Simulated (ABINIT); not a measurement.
Run report: ZrPbO3, dielectric calculation (part 1 of 3)

ZrPbO3 (Pm-3m, 5 atoms in the cell), computed with Kohn-Sham DFT of a periodic cell, PBEsol, PseudoDojo NC SR PBEsol v0.4.1 standard, no spin polarisation (ABINIT 10.8.3).

The structure derives from a Materials Project entry.

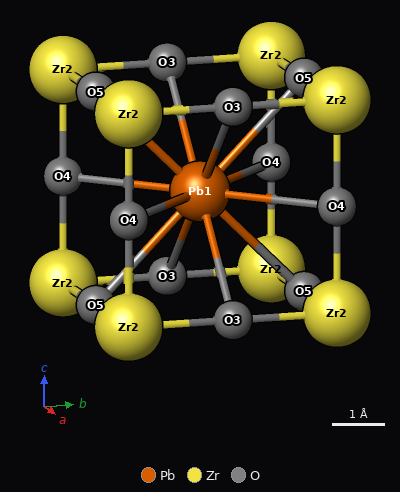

Fig. 1: The structure as given in the input (ball-and-stick view of the cell of the calculation, seen slightly off an axis; atoms are numbered from 1 in the order of the input). An atom can appear more than once, as a periodic image.

## Input
```
# Datasets
ndtset 3

# Pseudopotentials
pp_dirpath "./"
pseudos "Pb.upf, Zr.upf, O.upf"

# Structure
acell 3*1.0
rprim
     7.9537306469     0.0000000000     0.0000000000
     0.0000000000     7.9537306469     0.0000000000
     0.0000000000     0.0000000000     7.9537306469
ntypat 3
znucl 82 40 8
natom 5
typat 1 2 3 3 3
xred
            1/2            1/2            1/2
            0.0            0.0            0.0
            0.0            1/2            0.0
            0.0            0.0            1/2
            1/2            0.0            0.0

# Plane-wave basis
ecut 36.0

# k points
ngkpt 4 4 4
nshiftk 1
shiftk 0.5 0.5 0.5

# Exchange and correlation
ixc -116133

# Bands and occupations
nband 22
occopt 1

# SCF cycle
nstep 80
diemac 6.0

# Output
prteig 0
prtebands 0
prtwf 0
prtden 0
prtpot 0

# Dataset 1: ground state
kptopt1 1
tolvrs1 1.0e-15
prtwf1 1

# Dataset 2: derivatives of the wave functions by k
iscf2 -3
rfelfd2 2
rfdir2 1 1 1
getwfk2 1
kptopt2 2
nqpt2 1
qpt2 0.0 0.0 0.0
tolwfr2 1.0e-18
prtwf2 1

# Dataset 3: response at q = 0 to electric field
rfelfd3 3
rfdir3 1 1 1
getwfk3 1
getddk3 2
kptopt3 2
nqpt3 1
qpt3 0.0 0.0 0.0
tolvrs3 1.0e-9
```

## File mrgddb.in
```
merged_DDB
ZrPbO3
2
runo_DS1_DDB
runo_DS3_DDB
```

## File anaddb.abi
```
ddb_filepath "merged_DDB"
output_file "anaddb.abo"
outdata_prefix "ana"
asr 1
chneut 1
dipdip 1
dieflag 2
enunit 0
```

Run as:
```bash
abinit run.abi > log 2>&1
mrgddb < mrgddb.in > mrgddb.log 2>&1
anaddb anaddb.abi > anaddb.log 2>&1
```

## The program's output
```
.Version 10.8.3 of ABINIT
 DATASET    1 : space group Pm -3 m (#221); Bravais cP (primitive cubic)
================================================================================
 Values of the parameters that define the memory need for DATASET  1.
     intxc =       0    ionmov =       0      iscf =       7    lmnmax =       6
     lnmax =       6     mgfft =      45  mpssoang =       3    mqgrid =    3001
     natom =       5  nloc_mem =       1    nspden =       1   nspinor =       1
    nsppol =       1      nsym =      48    n1xccc =    2501    ntypat =       3
    occopt =       1   xclevel =       2
       mpw =        5200          nfft =       91125          nkpt =           4
================================================================================
================================================================================

 DATASET    2 : space group Pm -3 m (#221); Bravais cP (primitive cubic)
================================================================================
 Values of the parameters that define the memory need for DATASET  2 (RF).
     intxc =       0      iscf =      -3    lmnmax =       6     lnmax =       6
     mgfft =      45  mpssoang =       3    mqgrid =    3001     natom =       5
  nloc_mem =       1    nspden =       1   nspinor =       1    nsppol =       1
      nsym =      48    n1xccc =    2501    ntypat =       3    occopt =       1
   xclevel =       2
      nfft =       91125          nkpt =          32
================================================================================
================================================================================

 DATASET    3 : space group Pm -3 m (#221); Bravais cP (primitive cubic)
================================================================================
 Values of the parameters that define the memory need for DATASET  3 (RF).
     intxc =       0      iscf =       7    lmnmax =       6     lnmax =       6
     mgfft =      45  mpssoang =       3    mqgrid =    3001     natom =       5
  nloc_mem =       1    nspden =       1   nspinor =       1    nsppol =       1
      nsym =      48    n1xccc =    2501    ntypat =       3    occopt =       1
   xclevel =       2
      nfft =       91125          nkpt =          32
================================================================================
================================================================================

--------------------------------------------------------------------------------
------------- Echo of variables that govern the present computation ------------
--------------------------------------------------------------------------------
 -outvars: echo values of preprocessed input variables --------
            acell      1.0000000000E+00  1.0000000000E+00  1.0000000000E+00 Bohr
              amu      2.07200000E+02  9.12240000E+01  1.59994000E+01
           diemac      6.00000000E+00
             ecut      3.60000000E+01 Hartree
           getddk1          0
           getddk2          0
           getddk3          2
           getwfk1          0
           getwfk2          1
           getwfk3          1
             iscf1          7
             iscf2         -3
             iscf3          7
              ixc     -116133
           jdtset        1    2    3
           kptopt1          1
           kptopt2          2
           kptopt3          2
         kptrlatt        4    0    0      0    4    0      0    0    4
          kptrlen      3.18149226E+01
            natom           5
            nband1         22
            nband2         22
            nband3         22
           ndtset           3
            ngfft          45      45      45
             nkpt1          4
             nkpt2         32
             nkpt3         32
             nqpt1          0
             nqpt2          1
             nqpt3          1
            nstep          80
             nsym          48
           ntypat           3
        optdriver1          0
        optdriver2          1
        optdriver3          1
           prtden           0
        prtebands           0
           prteig           0
            prtwf1          1
            prtwf2          1
            prtwf3          0
           rfelfd1          0
           rfelfd2          2
           rfelfd3          3
            rprim      7.9537306469E+00  0.0000000000E+00  0.0000000000E+00
                       0.0000000000E+00  7.9537306469E+00  0.0000000000E+00
                       0.0000000000E+00  0.0000000000E+00  7.9537306469E+00
           shiftk      5.00000000E-01  5.00000000E-01  5.00000000E-01
          spgroup         221
           tolvrs1     1.00000000E-15
           tolvrs2     0.00000000E+00
           tolvrs3     1.00000000E-09
           tolwfr1     0.00000000E+00
           tolwfr2     1.00000000E-18
           tolwfr3     0.00000000E+00
            typat      1  2  3  3  3
           xangst      2.1044664986E+00  2.1044664986E+00  2.1044664986E+00
                       0.0000000000E+00  0.0000000000E+00  0.0000000000E+00
                       0.0000000000E+00  2.1044664986E+00  0.0000000000E+00
                       0.0000000000E+00  0.0000000000E+00  2.1044664986E+00
                       2.1044664986E+00  0.0000000000E+00  0.0000000000E+00
            xcart      3.9768653235E+00  3.9768653235E+00  3.9768653235E+00
                       0.0000000000E+00  0.0000000000E+00  0.0000000000E+00
                       0.0000000000E+00  3.9768653235E+00  0.0000000000E+00
                       0.0000000000E+00  0.0000000000E+00  3.9768653235E+00
                       3.9768653235E+00  0.0000000000E+00  0.0000000000E+00
             xred      5.0000000000E-01  5.0000000000E-01  5.0000000000E-01
                       0.0000000000E+00  0.0000000000E+00  0.0000000000E+00
                       0.0000000000E+00  5.0000000000E-01  0.0000000000E+00
                       0.0000000000E+00  0.0000000000E+00  5.0000000000E-01
                       5.0000000000E-01  0.0000000000E+00  0.0000000000E+00
            znucl       82.00000   40.00000    8.00000

================================================================================

 chkinp: Checking input parameters for consistency, jdtset=   1.

 chkinp: Checking input parameters for consistency, jdtset=   2.

 chkinp: Checking input parameters for consistency, jdtset=   3.

================================================================================
== DATASET  1 ==================================================================

--- !DatasetInfo
iteration_state: {dtset: 1, }
dimensions: {natom: 5, nkpt: 4, mband: 22, nsppol: 1, nspinor: 1, nspden: 1, mpw: 5200, }
cutoff_energies: {ecut:  36.0, pawecutdg:  -1.0, }
electrons: {nelect:   4.40000000E+01, charge:   0.00000000E+00, occopt:   1.00000000E+00, tsmear:   1.00000000E-02, }
meta: {optdriver: 0, ionmov: 0, optcell: 0, iscf: 7, paral_kgb: 0, }
...

 Real(R)+Recip(G) space primitive vectors, cartesian coordinates (Bohr,Bohr^-1):
 R(1)=  7.9537306  0.0000000  0.0000000  G(1)=  0.1257272  0.0000000  0.0000000
 R(2)=  0.0000000  7.9537306  0.0000000  G(2)=  0.0000000  0.1257272  0.0000000
 R(3)=  0.0000000  0.0000000  7.9537306  G(3)=  0.0000000  0.0000000  0.1257272
 Unit cell volume ucvol=  5.0316757E+02 bohr^3
 Angles (23,13,12)=  9.00000000E+01  9.00000000E+01  9.00000000E+01 degrees

 getcut: wavevector=  0.0000  0.0000  0.0000  ngfft=  45  45  45
         ecut(hartree)=     36.000   => boxcut(ratio)=   2.04817

--- Pseudopotential description ------------------------------------------------
- pspini: atom type   1  psp file is ./Pb.upf
  82.00000  14.00000  180301                  znucl, zion, pspdat
12 -116133 2 -1 1678                          pspcod,pspxc,lmax,lloc,mmax
     nproj     2     2     2

- pspini: atom type   2  psp file is ./Zr.upf
  40.00000  12.00000  180301                  znucl, zion, pspdat
12 -116133 2 -1 1604                          pspcod,pspxc,lmax,lloc,mmax
     nproj     2     2     2

- pspini: atom type   3  psp file is ./O.upf
   8.00000   6.00000  180301                  znucl, zion, pspdat
12 -116133 2 -1 936                           pspcod,pspxc,lmax,lloc,mmax
     nproj     2     2     1

   3.60366853E+03                                ecore*ucvol(ha*bohr**3)
--------------------------------------------------------------------------------

================================================================================

--- !BeginCycle
iteration_state: {dtset: 1, }
solver: {iscf: 7, nstep: 80, nline: 4, wfoptalg: 0, }
tolerances: {tolvrs: 1.00E-15, }
...

     iter   Etot(hartree)      deltaE(h)  residm     vres2
 ETOT  1  -169.65443452148    -1.697E+02 2.171E-01 3.471E+02
 ETOT  2  -170.45087708564    -7.964E-01 1.564E-01 1.652E+02
 ETOT  3  -170.49901626145    -4.814E-02 1.885E-02 1.034E+02
 ETOT  4  -169.91802021029     5.810E-01 7.767E-03 2.492E+03
 ETOT  5  -170.52093284471    -6.029E-01 6.530E-03 8.579E+00
 ETOT  6  -170.52696542985    -6.033E-03 1.880E-04 1.640E-01
 ETOT  7  -170.52725070536    -2.853E-04 1.011E-05 1.759E-01
 ETOT  8  -170.52721811359     3.259E-05 1.158E-06 2.963E-01
 ETOT  9  -170.52726996036    -5.185E-05 4.018E-07 6.331E-02
 ETOT 10  -170.52727932652    -9.366E-06 2.319E-07 1.038E-02
 ETOT 11  -170.52727948967    -1.631E-07 5.368E-09 8.344E-03
 ETOT 12  -170.52728024727    -7.576E-07 3.340E-09 2.628E-03
 ETOT 13  -170.52728060711    -3.598E-07 2.189E-09 3.742E-04
 ETOT 14  -170.52728065595    -4.883E-08 8.499E-10 8.291E-07
 ETOT 15  -170.52728065684    -8.968E-10 1.662E-11 4.983E-08
 ETOT 16  -170.52728065687    -2.487E-11 3.037E-12 7.051E-08
 ETOT 17  -170.52728065689    -1.782E-11 1.456E-13 2.388E-10
 ETOT 18  -170.52728065688     9.891E-12 3.162E-14 1.156E-09
 ETOT 19  -170.52728065688    -4.007E-12 2.616E-15 3.535E-11
 ETOT 20  -170.52728065688    -3.780E-12 4.015E-16 3.972E-13
 ETOT 21  -170.52728065688     6.338E-12 1.409E-17 3.984E-13
 ETOT 22  -170.52728065689    -9.067E-12 3.114E-18 8.133E-14
 ETOT 23  -170.52728065688     5.144E-12 3.832E-19 5.132E-15
 ETOT 24  -170.52728065688     1.421E-12 7.241E-20 4.351E-17

 At SCF step   24       vres2   =  4.35E-17 < tolvrs=  1.00E-15 =>converged.

 Cartesian components of stress tensor (hartree/bohr^3)
  sigma(1 1)=  2.80219934E-04  sigma(3 2)=  0.00000000E+00
  sigma(2 2)=  2.80219934E-04  sigma(3 1)=  0.00000000E+00
  sigma(3 3)=  2.80219934E-04  sigma(2 1)=  0.00000000E+00
```

The ABINIT run behind this (5 atoms in its input) took 15 min (wall time) on one thread of Arm Neoverse V1. The host was shared, so the time is rough.
